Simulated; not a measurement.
Run report: Si3O2, single-point calculation

The run: single-point calculation of Si3O2 (P-4m2, 5 atoms in the cell). Method and program: DFT PBE, scalar-relativistic, plane waves, PAW, spin-polarised.

The structure was made by a generator, so it may or may not be a known phase. Figures and captions count atoms from 1; the log counts them from 0 in places.

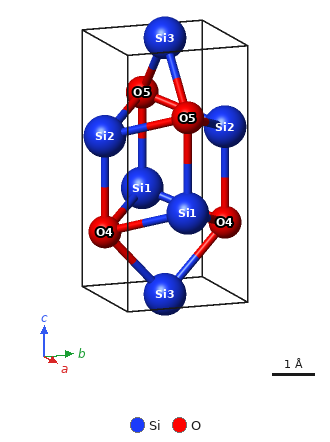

Fig. 1: The structure as given in the input (ball-and-stick view of the cell of the calculation, seen slightly off an axis; atoms are numbered from 1 in the order of the input). An atom can appear more than once, as a periodic image. Near neighbours in the periodic cell (some may lie outside the picture): Si has 5 O at 2.26 to 2.33 Å; Si has 4 O at 2.24 Å; O has 7 Si at 2.24 to 2.33 Å.

## The input
```yaml
crystal:
  lattice:
    - [3.06174306, 0.0, 0.0]
    - [0.0, 3.06174306, 0.0]
    - [0.0, 0.0, 6.25838466]
  atoms:
    - { symbol: Si, position: [0.0, 0.5, 0.36525381] }
    - { symbol: Si, position: [0.5, 0.0, 0.63474619] }
    - { symbol: Si, position: [0.5, 0.5, 0.0] }
    - { symbol: O, position: [0.5, 0.0, 0.26215757], spin: 1.0 }
    - { symbol: O, position: [0.0, 0.5, 0.73784243], spin: 1.0 }
basis:
  ecutwfc: 420
kpoints:
  mp_grid: { grid: [6, 6, 4] }
hamiltonian:
  xc: pbe
scf:
  occupations: { method: gaussian, width: 0.1 }
  lower_state_search: "off"
output:
  forces: true
  stress: true
  eigenvalues: true
  populations: true
magnetization:
  spin_polarized: true
```

Launched with:
```bash
dft run input.yaml --threads 1 --pin off --max-ram 2560MiB --backend cpu --events-out ev --progress --plain --runs-dir out
```

## The program's output
```
Engine: dft, x86_64-unknown-linux-gnu
Pseudopotentials: kind: paw
Pseudopotential: Si, paw, valence charge 4, recommended cutoff 420 eV (normal), Si.paw
Pseudopotential: O, paw, valence charge 6, recommended cutoff 420 eV (normal), O.paw
Functional definition: PBE
  parameter kappa = 0.804
  parameter beta = 0.06672455060314922
  exchange = pbe_x(kappa = kappa, mu = beta*pi^2/3)
  correlation = pbe_c(beta = beta)
Crystal: 5 atoms, lattice volume = 58.668 Å³
Basis set: ecut = 420 eV, 1165 PW (Γ), exchange–correlation on 48×48×90 points (8 copies of the dense FFT grid, shifted against one another)
Bands: 18, of which v1, the nominal top of the filled ones, is band 12 counted from 1 (11 counted from 0)
Symmetry: 8 space group operations
Space group: P-4m2 (ITA 115), of the structure as read, at distance tolerance 3.9e-5 Å
Magnetic group: BNS 115.283 (UNI 943), of the structure as read, at distance tolerance 3.9e-5 Å
k-points: 30 of 144 (time reversal used)
Non-local potential: Si, projectors of the file, l = 0: 2, l = 1: 2, l = 2: 2
Non-local potential: O, projectors of the file, l = 0: 2, l = 1: 2, l = 2: 1
PAW form: soft (Blöchl's): semilocal exchange-correlation on the pseudo side does not see the compensation charge
PAW one-centre angular grid: Si, 110 points (default); XC on 64 Gauss nodes
PAW one-centre angular grid: O, 110 points (default); XC on 64 Gauss nodes
Initial density: superposition of atomic densities (chi_scale 0.1, normalization cell, long waves kept (reshape's long-wave potential 0.01 eV rms))
Starting moments: Σ|m| = 2 μB on 2 of 5 sites
Initial wavefunctions: pseudopotential atomic-orbital guess
Functional: x = pbe(κ = 0.804, μ = 0.2195149727645171), c = pbe(β = 0.06672455060314922)
iter 1 solved again at ethr=2.31e-3 eV; its pass at ethr=3.10e-3 eV (dr2=5.54e-1 eV) is discarded
SCF iter   1: F=—  HF=-3035.700555 eV  |F-HF|=—  |Δ(HF+E_count)|=         —  Δρ=4.91e-2 (↑4.91e-2 ↓3.17e-2)  dr2=5.58e-1  dr2_m=7.79e-1  M=0.443 μB ∫|m|=0.689 μB  β_m=0.30  ethr=2.31e-3  ⟨swp⟩=1.0  Hψ=7260  notcnv=0
preconditioner: auto → Kerker (q_TF=auto, 2.351 Å⁻¹)  [metal: Δε(μ)=0.036 eV  Ē_g=11.038 eV  σ=0.100 eV  W_gap=0.20  n_scr=16 (ndim 8)  ℏωp=23.7 eV  f_vac=0.000  D(μ)=1.38/eV (n_scr^D=8)]
spin=Collinear: Kerker preconditioning applied to the charge; magnetization (m = ρ↑ − ρ↓) channel mixes plain (no charge-response kernel on spin).
SCF iter   2: F=—  HF=-3035.846317 eV  |F-HF|=—  |Δ(HF+E_count)|=   1.46e-1  Δρ=3.36e-2 (↑3.36e-2 ↓3.07e-2)  dr2=2.34e-1  dr2_m=5.04e-1  M=0.359 μB ∫|m|=0.569 μB  β_m=0.30  ethr=2.31e-3  ⟨swp⟩=1.7  Hψ=1362  notcnv=0
SCF iter   3: F=—  HF=-3035.956144 eV  |F-HF|=—  |Δ(HF+E_count)|=   1.10e-1  Δρ=2.60e-2 (↑2.44e-2 ↓2.60e-2)  dr2=8.39e-2  dr2_m=3.23e-1  M=0.295 μB ∫|m|=0.472 μB  β_m=0.30  ethr=9.76e-4  ⟨swp⟩=1.4  Hψ=1244  notcnv=0
SCF iter   4: F=—  HF=-3036.019298 eV  |F-HF|=—  |Δ(HF+E_count)|=   6.32e-2  Δρ=1.97e-2 (↑1.97e-2 ↓1.93e-2)  dr2=3.56e-3  dr2_m=2.04e-1  M=0.250 μB ∫|m|=0.396 μB  β_m=0.30  ethr=3.50e-4  ⟨swp⟩=2.5  Hψ=1888  notcnv=0
SCF iter   5: F=—  HF=-3036.061499 eV  |F-HF|=—  |Δ(HF+E_count)|=   4.22e-2  Δρ=1.59e-2 (↑1.53e-2 ↓1.59e-2)  dr2=1.72e-3  dr2_m=1.30e-1  M=0.213 μB ∫|m|=0.334 μB  β_m=0.30  ethr=1.48e-5  ⟨swp⟩=2.1  Hψ=1689  notcnv=0
SCF iter   6: F=—  HF=-3036.088021 eV  |F-HF|=—  |Δ(HF+E_count)|=   2.65e-2  Δρ=1.26e-2 (↑1.26e-2 ↓1.23e-2)  dr2=2.51e-4  dr2_m=8.37e-2  M=0.181 μB ∫|m|=0.283 μB  β_m=0.30  ethr=7.18e-6  ⟨swp⟩=2.1  Hψ=1701  notcnv=0
SCF iter   7: F=—  HF=-3036.104327 eV  |F-HF|=—  |Δ(HF+E_count)|=   1.63e-2  Δρ=1.03e-2 (↑9.89e-3 ↓1.03e-2)  dr2=1.91e-4  dr2_m=5.49e-2  M=0.153 μB ∫|m|=0.238 μB  β_m=0.30  ethr=1.05e-6  ⟨swp⟩=2.5  Hψ=1909  notcnv=0
SCF iter   8: F=—  HF=-3036.114804 eV  |F-HF|=—  |Δ(HF+E_count)|=   1.05e-2  Δρ=8.23e-3 (↑8.17e-3 ↓8.23e-3)  dr2=7.59e-6  dr2_m=3.62e-2  M=0.129 μB ∫|m|=0.201 μB  β_m=0.30  ethr=7.97e-7  ⟨swp⟩=2.2  Hψ=1814  notcnv=0
Mixer restart at iter 8: flushing history
spin-set hold released at iteration 8 (site moments contracting): the magnetisation degrees of freedom join the quasi-Newton model from the next iteration; the mixer history was flushed
SCF iter   9: F=—  HF=-3036.121636 eV  |F-HF|=—  |Δ(HF+E_count)|=   6.83e-3  Δρ=6.68e-3 (↑6.68e-3 ↓6.68e-3)  dr2=5.51e-6  dr2_m=2.40e-2  M=0.109 μB ∫|m|=0.169 μB  β_m=0.49  ethr=3.16e-8  ⟨swp⟩=3.3  Hψ=2516  notcnv=0  defer=19
SCF iter  10: F=—  HF=-3036.134327 eV  |F-HF|=—  |Δ(HF+E_count)|=   1.27e-2  Δρ=1.77e-3 (↑1.74e-3 ↓1.77e-3)  dr2=2.40e-6  dr2_m=1.65e-3  M=0.039 μB ∫|m|=0.057 μB  β_m=0.81  ethr=2.29e-8  ⟨swp⟩=4.6  Hψ=3251  notcnv=0  defer=21
SCF iter  11: F=—  HF=-3036.135448 eV  |F-HF|=—  |Δ(HF+E_count)|=   1.12e-3  Δρ=1.79e-4 (↑1.79e-4 ↓1.68e-4)  dr2=5.36e-7  dr2_m=1.59e-5  M=0.009 μB ∫|m|=0.011 μB  β_m=0.91  ethr=1.00e-8  ⟨swp⟩=4.0  Hψ=2884  notcnv=0  defer=22
SCF iter  12: F=—  HF=-3036.135496 eV  |F-HF|=—  |Δ(HF+E_count)|=   4.87e-5  Δρ=4.98e-5 (↑4.00e-5 ↓4.98e-5)  dr2=1.22e-6  dr2_m=7.45e-7  M=0.003 μB ∫|m|=0.003 μB  β_m=0.95  ethr=2.23e-9  ⟨swp⟩=3.1  Hψ=2376  notcnv=0  defer=30
SCF iter  13: F=—  HF=-3036.135499 eV  |F-HF|=—  |Δ(HF+E_count)|=   2.56e-6  Δρ=4.12e-5 (↑4.12e-5 ↓3.92e-5)  dr2=2.66e-6  dr2_m=1.38e-7  M=0.001 μB ∫|m|=0.001 μB  β_m=0.95  ethr=2.23e-9  ⟨swp⟩=2.2  Hψ=1792  notcnv=0  defer=35
iter 14 did not close the SCF: its close was put off for a magnetic moment that had not settled (scf_convergence_deferred on its scf_iter line)
SCF iter  14: F=-3036.135499 eV  HF=-3036.135499 eV  |F-HF|=3.60e-9  |Δ(HF+E_count)|=   4.38e-8  Δρ=6.77e-6 (↑6.77e-6 ↓5.60e-6)  dr2=2.96e-8  dr2_m=1.17e-8  M=0.000 μB ∫|m|=0.000 μB  β_m=0.98  ethr=4.17e-10  ⟨swp⟩=6.7  Hψ=5347  notcnv=0
iter 15 did not close the SCF: its close was put off for a magnetic moment that had not settled (scf_convergence_deferred on its scf_iter line)
SCF iter  15: F=-3036.135499 eV  HF=-3036.135499 eV  |F-HF|=6.33e-10  |Δ(HF+E_count)|=   3.43e-8  Δρ=8.58e-7 (↑8.58e-7 ↓8.22e-7)  dr2=3.71e-11  dr2_m=3.70e-10  M=0.000 μB ∫|m|=0.000 μB  β_m=0.99  ethr=1.24e-10  ⟨swp⟩=2.0  Hψ=3540  notcnv=0
SCF iter  16: F=-3036.135499 eV  HF=-3036.135499 eV  |F-HF|=2.00e-11  |Δ(HF+E_count)|=   1.02e-9  Δρ=1.42e-7 (↑1.34e-7 ↓1.42e-7)  dr2=1.76e-12  dr2_m=9.73e-12  M=-0.000 μB ∫|m|=0.000 μB  ethr=1.00e-12  ⟨swp⟩=1.0  Hψ=3058  notcnv=0
the search or the solves at the SCF's close seem to have found levels that the self-consistency loop had missed (the run counts 1). By its estimate they hold under 1e-12 electrons; where the run keeps them, the occupations were computed again with them
WARN: the starting moments were not kept: the SCF closed with an absolute magnetisation of 6.1e-6 μB, where they sum to 2 μB in size (2 sites). That is at most 0.1 of that sum. Measured as dr2_m measures the in/out step, that magnetisation stands 3.9e-12 eV from none, at or under the dr2_threshold of 1.0e-7 eV: it is no larger than a step whose dr2_m would equal this threshold. The system may hold no moment; this SCF shows only that its start led to no more than that. To try another start: raise the starting moments (crystal.atoms[].spin, magnetization.per_species, magnetization.initial_magnetization, or on a non-collinear deck that types none of these the spinor_matrix: blocks that start its atoms; where the total moment is fixed, keep their sum and leave initial_magnetization as it is; typed ones take the place of any that the run laid by itself, positive ones on a crystal's lanthanoids without a Hubbard term where scf.initial_density.shell_occupations: [] is typed) or, if the notice of its spin-set hold's release reads "site moments contracting" or "site moments show no strong build", lengthen the hold (scf.mixing.spin_hold: { on: { confirm: 4 } }). Each may lead to a state that holds a moment. A second SCF, from the converged charge density, with the starting moments and any scf.initial_density.shell_occupations laid on it anew, would have followed, and was not run: the deck does not ask for one (magnetization.retry_lost_moments is false, the default). To let it run, set magnetization.retry_lost_moments: true and run the deck again, where that key's refused combinations let it; where memory then withholds it, that run's warning says so.
SCF 1 converged in 16 iterations: F = -3036.135499 eV  dr2 = 1.76e-12
  greatest PAW one-centre occupation: 0.886 electrons in one spin orbital (limit 2), on the O atom at site 4 (counted from 0), in its partial waves of l = 0
```

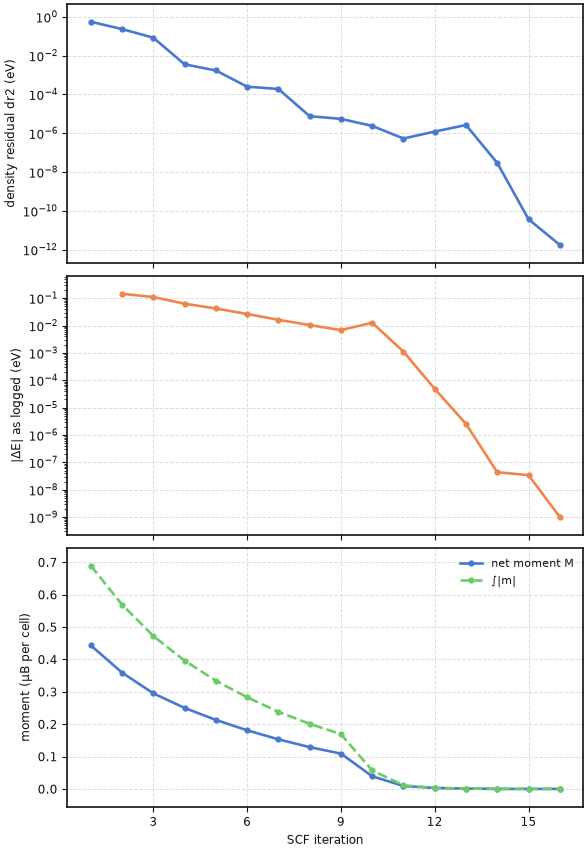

Fig. 2: Convergence of the self-consistent field: density residual dr2, size of the energy change and magnetic moment against the SCF iteration. The residual falls unevenly and jumps up by a factor of two or more 2 times on the way down. The net moment goes from 0.4 to 0.0 μB per cell, and ∫|m| falls to zero.

```
SCF converged after 16 iterations
Magnetization: -0.0000 μB (12.0000 up, 12.0000 down)
Absolute magnetization: 0.0000 μB (∫|ρ↑−ρ↓|, with the PAW one-centre terms)
Spin contamination: 0.0000 ħ² per cell (⟨S²⟩ above its minimum at these occupations)
Per-site moments (μB) at R_I (Å): [(4.0419019226273917e-7, 0.9318701739447479), (4.041901922624472e-7, 0.9318701739447479), (1.0744343111916995e-7, 0.9256382414322042), (-6.388299249104139e-7, 0.9256382414322044), (-6.388299249121146e-7, 0.9256382414322042)]
Free energy (F): -3036.135499 eV
Harris-Foulkes:  -3036.135499 eV  (|F-HF|=2.00e-11)
Internal energy: -3036.124101 eV  (E = F + TS)
E sigma→0 (E₀):  -3036.129800 eV
Entropy (-TS):   -0.011398 eV (-2.280 meV/atom)
Fermi energy:    10.087402 eV
--- Per-component energies (eV) ---
  E_band       = 56.402322
  E_kinetic    = 470.232826
  E_local      = -767.396834  (includes V_loc(G=0)·N_el)
  E_nonlocal   = 173.708642
  E_hartree    = 292.346892
  E_xc         = -315.154480
  E_vxc        = -331.022010  (∫ρ·V_xc dr)
  E_paw        = -1849.427670  (= ΣΔE_a)
  E_vpaw       = -73.818701  (= ΣTr[D̂ρ^β])
  E_aug_tail   = 0.004608  (compensation charges beyond the density's cutoff)
  E_ewald      = -1040.438085
  E_smearing   = -0.011398  (= −TS)
  E_closure    = 0.000000  (closes the sum)
  Σ components = -3036.135499   (vs F -3036.135499, Δ=0.00e0)
--- Forces (eV/Å), atoms counted from 1 ---
  atom   1  Si     0.00000000     0.00000000    -1.10350481
  atom   2  Si    -0.00000000     0.00000000     1.10350481
  atom   3  Si    -0.00000000     0.00000000     0.00000000
  atom   4  O     -0.00000000     0.00000000    -1.24774264
  atom   5  O     -0.00000000     0.00000000     1.24774264
  max |Σ_I F_I| component: 1.39e-16 eV/Å
--- Stress (GPa, compression-positive) ---
        5.570825       0.000000       0.000000
        0.000000       5.570825       0.000000
        0.000000       0.000000      16.626512
  P = ⅓ Tr σ = 9.2561 GPa (92.561 kbar)
--- Band table (eV; the first three rows and the last of 60) ---
  k-point 0 ↑: bands = ["-10.6004", "-9.9608", "-1.1073", "1.7961", "4.4472", "4.6498", "4.6498", "5.2321", "5.4088", "5.4088", "10.1373", "11.1673", "12.8646", "13.3649", "13.6988", "13.6988", "15.2687", "15.2687"]
  k-point 1 ↑: bands = ["-10.5318", "-10.0472", "-0.8360", "1.2483", "4.6999", "4.6999", "4.9186", "5.3416", "5.3416", "5.3440", "9.6509", "10.2174", "13.3934", "13.8355", "13.8355", "14.6479", "15.2119", "15.2119"]
  k-point 2 ↑: bands = ["-10.4234", "-10.1731", "-0.3952", "0.6029", "4.7620", "4.7620", "5.2620", "5.2620", "5.3622", "5.4581", "9.0695", "9.8048", "13.4853", "13.9899", "13.9899", "15.1384", "15.1384", "15.6891"]
  k-point 29 ↓: bands = ["-9.1329", "-9.1329", "1.1830", "1.1977", "2.1263", "3.0497", "3.0497", "3.2342", "6.4138", "6.4138", "8.6783", "9.0337", "9.0337", "9.2646", "10.2242", "14.5875", "15.2257", "16.1394"]
--- Löwdin populations: 5 sites ---
  site symbol       q [e]    m [muB]
     0     Si      3.4582     0.0000
     1     Si      3.4582     0.0000
     2     Si      3.4463    -0.0000
     3      O      6.6305    -0.0000
     4      O      6.6305    -0.0000
  spilling = 0.015678 (of n_electrons = 24.000000)
```

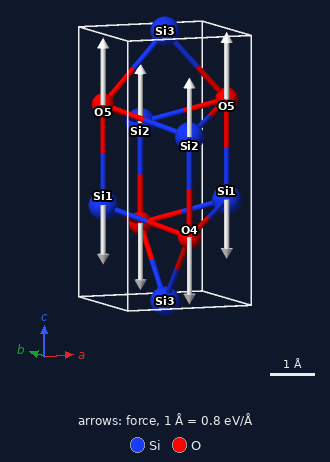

Fig. 3: Forces on the atoms as white arrows (ball-and-stick view of the cell of the calculation, seen slightly off an axis; atoms are numbered from 1 in the order of the input). The largest act on O4, O5 (1.25 eV/Å); Si1, Si2 (1.10 eV/Å). The geometry is not a stationary point of this energy.

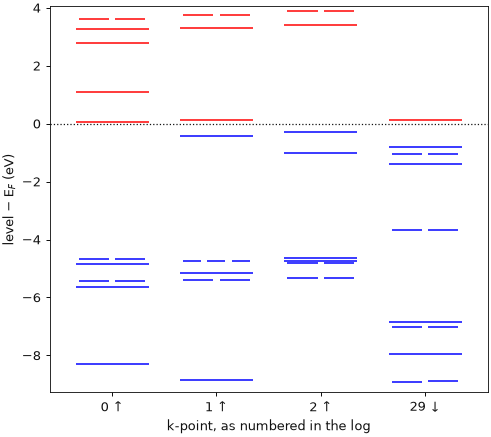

Fig. 4: Kohn–Sham levels near the Fermi level (dotted) at the few k-points that the log prints; levels within 0.02 eV of each other stand side by side. The system is metallic on the full mesh.

## Key numbers

```json
{"quantity": "outcome", "value": "converged"}
{"quantity": "space group (tolerance 0.01 Å)", "value": "P-4m2 (115)"}
{"quantity": "electrons treated", "value": "24"}
{"quantity": "free energy", "value": "−3036.1355 eV"}
{"quantity": "Fermi energy", "value": "10.087 eV"}
{"quantity": "gap on the k-point mesh", "value": "none (metallic)"}
{"quantity": "net moment of the cell", "value": "0.00 μB"}
{"quantity": "integrated absolute moment", "value": "0.00 μB"}
{"quantity": "pressure", "value": "9.26 GPa"}
{"quantity": "largest force (length of the vector)", "value": "1.248 eV/Å"}
{"quantity": "hardware", "value": "1 thread of Intel Xeon @ 2.50GHz (Skylake/Cascade Lake), 189 GiB of memory available, shared host"}
{"quantity": "wall time", "value": "36 s"}
{"quantity": "peak memory", "value": "0.38 GiB"}
```

The program warns: some starting moments were not kept.
